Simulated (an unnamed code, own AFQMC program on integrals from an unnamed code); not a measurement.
# GaNS (singlet): quantum Monte Carlo beside coupled cluster at distance Ga1–N3 = 6.673 Å, cc-pVDZ, part 2 of 2

unnamed code, Gaussian basis, and an in-house AFQMC program on its integrals; all values are calculated; cc-pVDZ, frozen cores. Earlier steps stand in the parts before.

## 13. CCSDT(Q) on UHF

Contents of in.yaml:

```yaml
crystal:
  periodic: [false, false, false]
  atoms:
    - {symbol: Ga, position_ang: [0.000000, 0.000000, 4.957433]}
    - {symbol: S, position_ang: [0.000000, 0.000000, -3.241867]}
    - {symbol: N, position_ang: [0.000000, 0.000000, -1.715567]}
basis:
  gaussian: {orbitals: cc-pVDZ}
magnetization: {spin_polarized: true, initial_magnetization: 0}
correlation: {method: ccsdt_q, electrons: outside_noble_gas}
```

Started as:

```console
$ dft run in.yaml --threads 1 --pin off --events-out ev --progress --plain --max-ram 1382MiB
```

The program printed:

```text
Functional definition: HF
  name "HF"
  cite "Fock, Z. Phys. 61, 126 (1930) doi:10.1007/BF01340294"
  parent pbe
  exchange = exact_x
  correlation = 0
1077 factors; integrals over basis functions are off by at most 1.6e-7 eV
mean field evaluation 1: about -64622.7194 eV, gradient 2.0e1 eV
mean field evaluation 2: about -64622.7677 eV, gradient 2.0e1 eV
mean field evaluation 4: about -64624.3183 eV, gradient 9.2e0 eV
mean field evaluation 8: about -64624.7102 eV, gradient 5.7e0 eV
mean field evaluation 16: about -64625.9640 eV, gradient 8.2e-3 eV
mean field evaluation 32: about -64627.8230 eV, gradient 1.1e1 eV
mean field evaluation 64: about -64630.1079 eV, gradient 1.6e-6 eV
mean field evaluation 96: about -64630.0941 eV, gradient 5.3e-1 eV
mean field evaluation 128: about -64617.6828 eV, gradient 2.0e1 eV
mean field evaluation 160: about -64622.5790 eV, gradient 1.8e1 eV
mean field evaluation 192: about -64627.2162 eV, gradient 4.2e-3 eV
mean field evaluation 224: about -64629.7311 eV, gradient 5.7e-1 eV
mean field evaluation 256: about -64630.0945 eV, gradient 3.4e-1 eV
mean field evaluation 288: about -64629.7621 eV, gradient 4.9e-2 eV
mean field evaluation 320: about -64629.7474 eV, gradient 1.7e-1 eV
mean field evaluation 352: about -64630.1079 eV, gradient 3.0e-3 eV
mean field evaluation 384: about -64630.1079 eV, gradient 8.5e-3 eV
mean field evaluation 416: about -64629.7479 eV, gradient 3.9e-1 eV
mean field evaluation 448: about -64624.1102 eV, gradient 1.3e1 eV
mean field evaluation 480: about -64624.9702 eV, gradient 9.9e-1 eV
mean field evaluation 512: about -64626.7000 eV, gradient 1.6e1 eV
mean field evaluation 544: about -64629.7608 eV, gradient 1.2e0 eV
mean field evaluation 576: about -64629.7551 eV, gradient 2.8e-2 eV
mean field evaluation 608: about -64629.6814 eV, gradient 8.4e-1 eV
mean field evaluation 640: about -64629.7552 eV, gradient 1.4e-3 eV
mean field evaluation 672: about -64629.2056 eV, gradient 4.2e0 eV
mean field evaluation 704: about -64630.0948 eV, gradient 1.3e-1 eV
mean field evaluation 736: about -64630.1079 eV, gradient 6.3e-3 eV
mean field evaluation 768: about -64629.7683 eV, gradient 1.9e-2 eV
mean field evaluation 800: about -64629.7577 eV, gradient 3.5e-1 eV
mean field evaluation 832: about -64627.2111 eV, gradient 4.6e-1 eV
mean field evaluation 864: about -64627.2162 eV, gradient 1.7e-2 eV
mean field evaluation 896: about -64627.2021 eV, gradient 4.9e-4 eV
mean field evaluation 928: about -64628.8601 eV, gradient 3.3e0 eV
mean field evaluation 960: about -64627.2168 eV, gradient 3.7e-4 eV
mean field evaluation 992: about -64626.2302 eV, gradient 7.4e-4 eV
mean field evaluation 1024: about -64628.9431 eV, gradient 1.2e1 eV
mean field evaluation 1056: about -64629.7395 eV, gradient 4.3e-2 eV
mean field evaluation 1088: about -64629.7599 eV, gradient 5.4e-1 eV
mean field evaluation 1120: about -64629.7278 eV, gradient 2.3e-3 eV
mean field evaluation 1152: about -64627.2168 eV, gradient 1.4e-2 eV
mean field evaluation 1184: about -64627.2091 eV, gradient 2.5e-1 eV
mean field evaluation 1216: about -64625.3823 eV, gradient 8.8e0 eV
mean field evaluation 1248: about -64626.0288 eV, gradient 2.5e-2 eV
mean field evaluation 1280: about -64625.9574 eV, gradient 5.3e-1 eV
mean field evaluation 1312: about -64626.0316 eV, gradient 8.8e-4 eV
mean field evaluation 1344: about -64625.7694 eV, gradient 1.5e-3 eV
mean field evaluation 1376: about -64625.7711 eV, gradient 1.6e-3 eV
mean field evaluation 1408: about -64624.9731 eV, gradient 6.7e-1 eV
mean field evaluation 1440: about -64624.8070 eV, gradient 1.7e1 eV
mean field evaluation 1472: about -64629.7396 eV, gradient 1.7e-4 eV
mean field evaluation 1504: about -64629.7675 eV, gradient 5.3e-2 eV
mean field evaluation 1536: about -64629.5167 eV, gradient 1.9e0 eV
mean field evaluation 1568: about -64629.7683 eV, gradient 4.0e-3 eV
mean field evaluation 1600: about -64629.7678 eV, gradient 3.9e-4 eV
mean field evaluation 1632: about -64630.1079 eV, gradient 4.2e-3 eV
mean field evaluation 1664: about -64630.0952 eV, gradient 4.6e-4 eV
mean field evaluation 1696: about -64617.9245 eV, gradient 1.6e1 eV
mean field evaluation 1728: about -64619.1948 eV, gradient 1.6e1 eV
mean field evaluation 1760: about -64627.2021 eV, gradient 1.6e-2 eV
mean field evaluation 1792: about -64627.2168 eV, gradient 6.8e-4 eV
mean field evaluation 1824: about -64627.1991 eV, gradient 5.8e-1 eV
mean field evaluation 1856: about -64627.2162 eV, gradient 3.4e-4 eV
mean field evaluation 1888: about -64626.2052 eV, gradient 4.5e-1 eV
mean field evaluation 1920: about -64626.9461 eV, gradient 1.6e1 eV
mean field evaluation 1952: about -64629.7361 eV, gradient 4.2e-1 eV
mean field evaluation 1984: about -64628.2696 eV, gradient 1.4e1 eV
mean field evaluation 2016: about -64629.7551 eV, gradient 2.8e-2 eV
mean field evaluation 2048: about -64629.7683 eV, gradient 1.5e-3 eV
mean field evaluation 2080: about -64629.7551 eV, gradient 7.1e-2 eV
mean field evaluation 2112: about -64630.0597 eV, gradient 1.3e0 eV
mean field evaluation 2144: about -64630.0964 eV, gradient 3.8e-1 eV
mean field evaluation 2176: about -64629.5083 eV, gradient 4.8e0 eV
mean field evaluation 2208: about -64629.7278 eV, gradient 2.5e-3 eV
mean field evaluation 2240: about -64627.2168 eV, gradient 8.8e-4 eV
mean field evaluation 2272: about -64627.2006 eV, gradient 5.7e-1 eV
mean field evaluation 2304: about -64627.2019 eV, gradient 8.5e-2 eV
mean field evaluation 2336: about -64627.2168 eV, gradient 2.9e-3 eV
mean field evaluation 2368: about -64627.2020 eV, gradient 2.5e-2 eV
mean field evaluation 2400: about -64623.9591 eV, gradient 8.5e0 eV
mean field evaluation 2432: about -64624.1585 eV, gradient 1.6e1 eV
mean field evaluation 2464: about -64630.0925 eV, gradient 2.1e-1 eV
mean field evaluation 2496: about -64629.9536 eV, gradient 1.1e0 eV
mean field evaluation 2528: about -64630.1079 eV, gradient 3.2e-4 eV
mean field evaluation 2560: about -64630.0952 eV, gradient 5.3e-3 eV
mean field evaluation 2592: about -64629.7683 eV, gradient 2.5e-3 eV
mean field evaluation 2624: about -64629.7683 eV, gradient 1.5e-2 eV
mean field evaluation 2656: about -64629.7466 eV, gradient 4.7e-1 eV
mean field evaluation 2688: about -64629.7552 eV, gradient 4.1e-3 eV
mean field evaluation 2720: about -64628.7451 eV, gradient 5.8e0 eV
mean field evaluation 2752: about -64627.2126 eV, gradient 5.1e-1 eV
mean field evaluation 2784: about -64627.2020 eV, gradient 3.3e-2 eV
mean field evaluation 2816: about -64627.2168 eV, gradient 1.1e-4 eV
mean field evaluation 2848: about -64626.2195 eV, gradient 4.6e-1 eV
mean field evaluation 2880: about -64624.9004 eV, gradient 4.3e-1 eV
mean field evaluation 2912: about -64626.3482 eV, gradient 6.9e0 eV
mean field evaluation 2944: about -64626.2118 eV, gradient 3.6e-1 eV
mean field evaluation 2976: about -64626.7111 eV, gradient 1.6e1 eV
mean field evaluation 3008: about -64629.7613 eV, gradient 6.2e-1 eV
mean field evaluation 3040: about -64629.7733 eV, gradient 1.2e0 eV
mean field evaluation 3072: about -64629.7396 eV, gradient 2.1e-2 eV
mean field evaluation 3104: about -64629.7657 eV, gradient 1.3e-1 eV
mean field evaluation 3136: about -64629.7552 eV, gradient 1.3e-3 eV
mean field evaluation 3168: about -64629.7470 eV, gradient 1.6e-1 eV
mean field evaluation 3200: about -64629.7678 eV, gradient 6.3e-4 eV
mean field evaluation 3232: about -64629.9537 eV, gradient 2.0e0 eV
mean field evaluation 3264: about -64630.0952 eV, gradient 3.8e-4 eV
mean field evaluation 3296: about -64630.1079 eV, gradient 9.1e-3 eV
mean field evaluation 3328: about -64630.0237 eV, gradient 8.2e-1 eV
mean field evaluation 3360: about -64627.2021 eV, gradient 2.0e-3 eV
mean field evaluation 3392: about -64627.2158 eV, gradient 1.4e-1 eV
mean field evaluation 3424: about -64629.7678 eV, gradient 1.9e-2 eV
mean field evaluation 3456: about -64627.2168 eV, gradient 2.9e-2 eV
mean field evaluation 3488: about -64629.2458 eV, gradient 6.4e0 eV
mean field evaluation 3520: about -64626.2302 eV, gradient 9.1e-4 eV
mean field evaluation 3552: about -64626.2302 eV, gradient 2.1e-3 eV
mean field evaluation 3584: about -64625.9993 eV, gradient 3.8e-1 eV
mean field evaluation 3616: about -64625.3235 eV, gradient 8.9e0 eV
mean field evaluation 3648: about -64625.9834 eV, gradient 4.4e-1 eV
mean field evaluation 3680: about -64626.0316 eV, gradient 3.0e-4 eV
mean field evaluation 3712: about -64624.9286 eV, gradient 2.3e-3 eV
mean field evaluation 3744: about -64626.1822 eV, gradient 8.1e0 eV
mean field evaluation 3776: about -64624.3372 eV, gradient 3.4e1 eV
mean field evaluation 3808: about -64629.7278 eV, gradient 6.2e-3 eV
mean field evaluation 3840: about -64629.7542 eV, gradient 8.7e-2 eV
mean field evaluation 3872: about -64629.5901 eV, gradient 3.3e0 eV
mean field evaluation 3904: about -64629.7682 eV, gradient 3.0e-2 eV
mean field evaluation 3936: about -64629.7296 eV, gradient 6.1e-1 eV
mean field evaluation 3968: about -64629.9352 eV, gradient 1.0e0 eV
mean field evaluation 4000: about -64629.8589 eV, gradient 1.8e0 eV
mean field evaluation 4032: about -64630.1075 eV, gradient 7.9e-4 eV
mean field evaluation 4064: about -64630.1079 eV, gradient 2.4e-2 eV
mean field evaluation 4096: about -64627.2168 eV, gradient 3.3e-2 eV
mean field evaluation 4128: about -64630.0952 eV, gradient 6.2e-3 eV
mean field evaluation 4160: about -64627.2161 eV, gradient 6.0e-2 eV
mean field evaluation 4192: about -64629.7437 eV, gradient 3.9e-1 eV
mean field evaluation 4224: about -64629.6091 eV, gradient 1.1e0 eV
mean field evaluation 4256: about -64626.2300 eV, gradient 4.5e-2 eV
mean field evaluation 4288: about -64626.2360 eV, gradient 2.9e-1 eV
mean field evaluation 4320: about -64625.9005 eV, gradient 9.0e-1 eV
mean field evaluation 4352: about -64629.7661 eV, gradient 1.7e0 eV
mean field -64630.10793144 eV, -2375.1126586198 hartree, gradient 9.1e-10 eV, S^2 1.489791; 34 other end points of the search recorded, 0 dependent functions left out
determinant -64630.10793144 eV, -2375.1126586198 hartree, with singles and doubles -64638.93423190 eV, -2375.4370191792 hartree
determinant -64630.10745851 eV, -2375.1126412401 hartree, with singles and doubles -64638.93376018 eV, -2375.4370018437 hartree
determinant -64630.09519192 eV, -2375.1121904510 hartree, with singles and doubles -64638.92130545 eV, -2375.4365441406 hartree
determinant -64629.76829285 eV, -2375.1001771319 hartree, with singles and doubles -64638.92266563 eV, -2375.4365941266 hartree
determinant -64629.76779883 eV, -2375.1001589768 hartree, with singles and doubles -64638.92219956 eV, -2375.4365769988 hartree
determinant -64629.75524088 eV, -2375.0996974808 hartree, with singles and doubles -64638.90986327 eV, -2375.4361236485 hartree
determinant -64629.73912559 eV, -2375.0991052548 hartree, with singles and doubles -64638.94535250 eV, -2375.4374278536 hartree
determinant -64629.72784468 eV, -2375.0986906890 hartree, with singles and doubles -64638.93262262 eV, -2375.4369600392 hartree
determinant -64627.21682049 eV, -2375.0064122520 hartree, with singles and doubles -64634.87221052 eV, -2375.2877426465 hartree
determinant -64627.21624027 eV, -2375.0063909296 hartree, with singles and doubles -64634.87208112 eV, -2375.2877378914 hartree
determinant -64627.20206837 eV, -2375.0058701216 hartree, with singles and doubles -64634.85743467 eV, -2375.2871996444 hartree
determinant -64630.10793144 eV, -2375.1126586198 hartree, with singles and doubles -64638.95096002 eV, -2375.4376339263 hartree
determinant -64630.10745851 eV, -2375.1126412401 hartree, with singles and doubles -64638.95048430 eV, -2375.4376164438 hartree
determinant -64630.09519192 eV, -2375.1121904510 hartree, with singles and doubles -64638.93801407 eV, -2375.4371581711 hartree
determinant -64629.76829285 eV, -2375.1001771319 hartree, with singles and doubles -64638.93556461 eV, -2375.4370681551 hartree
determinant -64629.76779883 eV, -2375.1001589768 hartree, with singles and doubles -64638.93509226 eV, -2375.4370507968 hartree
determinant -64629.75524088 eV, -2375.0996974808 hartree, with singles and doubles -64638.92261083 eV, -2375.4365921126 hartree
determinant -64629.73912559 eV, -2375.0991052548 hartree, with singles and doubles -64638.94690543 eV, -2375.4374849227 hartree
determinant -64629.72784468 eV, -2375.0986906890 hartree, with singles and doubles -64638.93422833 eV, -2375.4370190479 hartree
mean field evaluation 4384: about -64629.6740 eV, gradient 3.6e-1 eV
20 core orbitals not correlated, not the lowest: weight in the atoms' cores, before any rotation towards them, 1.000 or more for the frozen orbitals, at most 0.000 for the correlated occupied ones
reference -64629.73912559 eV, -2375.0991052548 hartree; 7, 7 occupied and 32, 32 virtual orbitals, 1077 factors
second order -8.29880023 eV of doubles, -0.00000000 eV of singles
cycle   1  -8.53677835 eV  change   -2.4e-1 eV  update   1.4e-1
cycle   2  -9.19142518 eV  change   -6.5e-1 eV  update   7.4e-2
cycle   3  -9.61923428 eV  change   -4.3e-1 eV  update   4.0e-2
cycle   4  -9.62086479 eV  change   -1.6e-3 eV  update   1.8e-2
cycle   5  -9.61510792 eV  change    5.8e-3 eV  update   1.1e-2
cycle   6  -9.62942865 eV  change   -1.4e-2 eV  update   3.9e-3
cycle   7  -9.62724839 eV  change    2.2e-3 eV  update   1.9e-3
cycle   8  -9.62614182 eV  change    1.1e-3 eV  update   8.7e-4
cycle   9  -9.62678403 eV  change   -6.4e-4 eV  update   4.2e-4
cycle  10  -9.62634786 eV  change    4.4e-4 eV  update   2.2e-4
cycle  11  -9.62664653 eV  change   -3.0e-4 eV  update   1.3e-4
cycle  12  -9.62670105 eV  change   -5.5e-5 eV  update   8.0e-5
cycle  13  -9.62672642 eV  change   -2.5e-5 eV  update   4.9e-5
cycle  14  -9.62675055 eV  change   -2.4e-5 eV  update   3.0e-5
cycle  15  -9.62676813 eV  change   -1.8e-5 eV  update   1.9e-5
cycle  16  -9.62675811 eV  change    1.0e-5 eV  update   9.6e-6
cycle  17  -9.62675487 eV  change    3.2e-6 eV  update   6.4e-6
cycle  18  -9.62675402 eV  change    8.5e-7 eV  update   5.6e-6
cycle  19  -9.62674988 eV  change    4.1e-6 eV  update   5.3e-6
cycle  20  -9.62674973 eV  change    1.5e-7 eV  update   5.0e-6
cycle  21  -9.62675141 eV  change   -1.7e-6 eV  update   4.6e-6
cycle  22  -9.62675158 eV  change   -1.7e-7 eV  update   6.4e-6
cycle  23  -9.62675256 eV  change   -9.9e-7 eV  update   1.3e-5
cycle  24  -9.62675274 eV  change   -1.8e-7 eV  update   1.4e-5
cycle  25  -9.62675167 eV  change    1.1e-6 eV  update   2.0e-5
cycle  26  -9.62675207 eV  change   -4.0e-7 eV  update   3.5e-5
cycle  27  -9.62675306 eV  change   -9.9e-7 eV  update   4.3e-5
cycle  28  -9.62675287 eV  change    1.9e-7 eV  update   7.3e-5
cycle  29  -9.62675303 eV  change   -1.6e-7 eV  update   8.8e-5
cycle  30  -9.62675302 eV  change    9.9e-9 eV  update   1.7e-4
cycle  31  -9.62675295 eV  change    7.1e-8 eV  update   1.8e-4
cycle  32  -9.62675295 eV  change   -5.5e-9 eV  update   1.2e-4
Error: single precision cannot finish the run: it stalls above its thresholds, at an estimated distance of 7.139e-5 from the root and an estimated energy error of 1.4e-7 eV; in double precision it needs 1.55 GiB of memory by its plan, which may be too low or too high, and 1.34 GiB are given
refused for memory
```

It took 5.2 min on 1 thread of Arm Neoverse N1, shared host; peak memory 0.98 GiB.

The run was refused for memory; it gives no energy for the table.

## 14. Phaseless AFQMC, CISD trial on UHF

It reads the integrals that the CCSD(T) run on this determinant wrote.

Started as:

```console
$ afqmc ham --method phaseless --trial cisd --walkers 60 --populations 1 --least-time 40 --time-step 0.005 --steps-per-block 50 --equilibration-blocks 40 --max-blocks 300 --target-error 0.0009 --factor-cut 1e-05 --start spin_pure --seed 798 --release-times 0.24,0.51,0.99,1.62,2.4 --release-step 0.03 --release-every 4 --taylor-order 6
```

The program printed:

```text
orbitals 39  electrons 7 7  factors 253 of 654
reference energy -2375.09910225 Eh
CCSD correlation -0.33837925 Eh in 15 cycles, weight of the determinant in the CISD state 0.8050
energy of the start -2375.432257 Eh
 block  time / (1/Eh)  mean weight  energy / Eh
     1     0.250  0.9989  -2375.427591
     2     0.500  1.0010  -2375.431244
     3     0.750  1.0016  -2375.437352
     4     1.000  0.9988  -2375.439047
     5     1.250  1.0010  -2375.435946
     6     1.500  0.9992  -2375.439204
     7     1.750  0.9997  -2375.448361
     8     2.000  1.0026  -2375.455933
     9     2.250  1.0003  -2375.461629
    10     2.500  0.9960  -2375.445862
    15     3.750  1.0021  -2375.440766
    22     5.500  1.0015  -2375.455008
    29     7.250  0.9985  -2375.442303
    36     9.000  0.9976  -2375.475466
    43    10.750  1.0009  -2375.455448
    50    12.500  0.9995  -2375.451854
    57    14.250  1.0013  -2375.465874
    64    16.000  1.0005  -2375.459996
    71    17.750  1.0007  -2375.442419
    78    19.500  1.0026  -2375.489253
    85    21.250  0.9989  -2375.439205
    92    23.000  0.9984  -2375.450429
    99    24.750  0.9961  -2375.461725
   106    26.500  1.0014  -2375.465506
   113    28.250  1.0011  -2375.444110
   120    30.000  1.0012  -2375.439107
   127    31.750  1.0011  -2375.453933
   134    33.500  1.0014  -2375.443477
   141    35.250  0.9979  -2375.450216
   148    37.000  0.9959  -2375.439660
   155    38.750  0.9990  -2375.446912
   162    40.500  1.0033  -2375.442768
   169    42.250  0.9966  -2375.454895
   176    44.000  1.0000  -2375.459779
   183    45.750  1.0006  -2375.439092
   190    47.500  0.9983  -2375.449887
   197    49.250  0.9988  -2375.449539
   204    51.000  1.0007  -2375.440757
   211    52.750  0.9999  -2375.441196
   218    54.500  0.9972  -2375.451850
   225    56.250  1.0031  -2375.450847
   232    58.000  0.9999  -2375.451226
   239    59.750  0.9997  -2375.449714
   246    61.500  1.0032  -2375.462332
   253    63.250  0.9991  -2375.440095
   260    65.000  1.0004  -2375.459895
   267    66.750  1.0001  -2375.441394
   274    68.500  0.9985  -2375.433261
   281    70.250  1.0017  -2375.450004
   288    72.000  0.9993  -2375.442332
blocks merged  error / Eh  count
     1  0.000627  250
     2  0.000732  125
     4  0.000821  62
     8  0.000782  31
    16  0.000753  15
released: time / (1/Eh)  energy / Eh  error  mean overlap
  0.24  -2375.450794  0.000929  1.0052
  0.51  -2375.451962  0.000901  0.9908
  0.99  -2375.453560  0.001088  0.9744
  1.62  -2375.453147  0.001501  0.9819
  2.40  -2375.454500  0.001940  1.0088
energy -2375.450393 +/- 0.000821 Eh
```

Hardware: 1 thread of Arm Neoverse N1, shared host.

Energy -64639.2981 ± 0.0224 eV. Caveats: constraint bias not in the error.

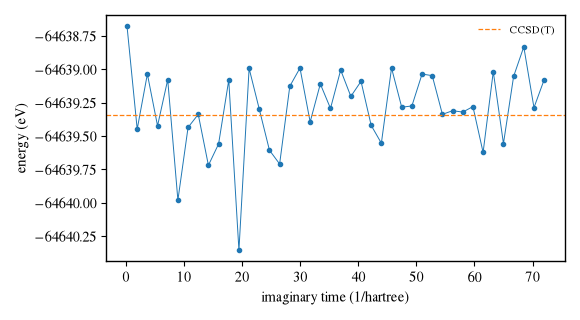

Block energies along the walk.

## 15. All levels side by side

On the RHF determinant, counted from CCSDT(Q) (a yardstick, not exact):

| level | energy (eV) | from CCSDT(Q) (kcal/mol) | statistical error (kcal/mol) |
| --- | --- | --- | --- |
| HF | -64625.9702 | +318.16 |  |
| MP2 | -64637.6694 | +48.37 |  |
| CCSD | -64637.8067 | +45.20 |  |
| CCSD(T) | -64640.7354 | -22.34 |  |
| CCSDT(Q) | -64639.7668 | 0.00 |  |
| Phaseless AFQMC, CISD trial, step 0.005, 60 walkers | -64638.6467 | +25.83 | 1.68 |

On the UHF determinant, counted from CCSD(T) (a yardstick, not exact):

| level | energy (eV) | from CCSD(T) (kcal/mol) | statistical error (kcal/mol) |
| --- | --- | --- | --- |
| HF | -64629.7390 | +221.45 |  |
| MP2 | -64638.0378 | +30.08 |  |
| CCSD | -64638.9468 | +9.11 |  |
| CCSD(T) | -64639.3420 | 0.00 |  |
| Phaseless AFQMC, CISD trial, step 0.005, 60 walkers | -64639.2981 | +1.01 | 0.52 |

The functionals' totals stand on their own zeros and serve differences with other points: PBE -64684.895 eV; r2SCAN -64696.933 eV; PBE0 -64686.456 eV; B3LYP -64700.843 eV; wB97M-V -64695.197 eV; B2PLYP -64682.681 eV.

## 16. Results

What follows sums up all 2 parts.

| quantity | value |
| --- | --- |
| CCSD(T) on RHF from CCSDT(Q) | -22.34 kcal/mol |
| Phaseless AFQMC, CISD trial on RHF from CCSDT(Q) | +25.83 ± 1.68 kcal/mol |
| Phaseless AFQMC, CISD trial on UHF from CCSD(T) | +1.01 ± 0.52 kcal/mol |

In words: On RHF the phaseless walk with the CISD trial lies +25.83 kcal/mol from CCSDT(Q), 15 times its error bar. On UHF the phaseless walk with the CISD trial lies +1.01 kcal/mol from CCSD(T), within three error bars. Error bars are statistical and leave out the constraint, the time step and what remains of the start.
